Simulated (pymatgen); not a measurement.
# ScZn₁₂: X-ray and neutron lines compared

ScZn₁₂, monoclinic, space group C2/m (No. 12); a = 10.053 Å, b = 8.695 Å, c = 5.071 Å and β = 120.2° (computed by DFT). Both patterns were computed from this one structure by kinematic theory, for Cu Kα radiation (1.5418 Å) and neutrons of 1.1545 Å (nuclear scattering alone). The axis d doesn’t depend on the wavelength, so lines of the same planes stand at the same place.

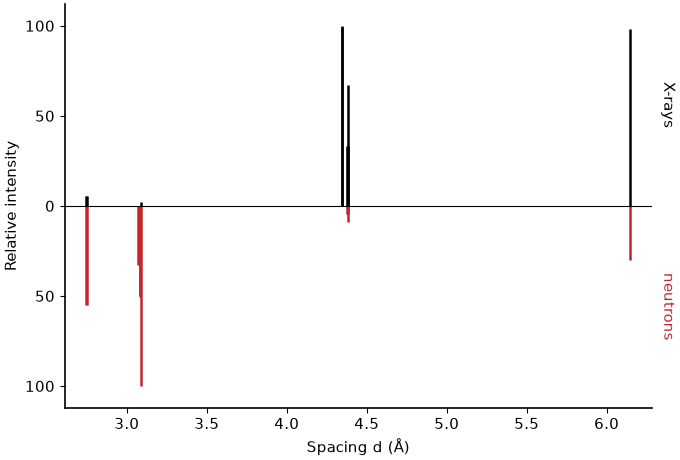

In the range that both cover, (200) (d = 4.344 Å) is the strongest line with X-rays and (111) (d = 3.086 Å) with neutrons. (111) goes from 2 % with X-rays to 100 % with neutrons. (110) goes from 98 % with X-rays to 30 % with neutrons. X-rays scatter from electrons, so Zn with 30 of them outweighs Sc with 21, and the atoms' scattering falls off towards small d. Neutrons scatter from nuclei, without such a fall-off, and with scattering lengths that have nothing to do with the number of electrons: 5.7 fm for Zn and 12.3 fm for Sc. Both patterns are scaled to their strongest line in the range shown; lines under about 2 % are missing. The run says nothing on whether this crystal structure is the stable one.

What the underlying runs cost (pymatgen, ScZn12), all on 1 thread of Intel Xeon 6975P-C (Granite Rapids), shared host:

| run | wall time |
| --- | --- |
| X-ray powder pattern | 1.9 s |
| neutron powder pattern | 1.5 s |
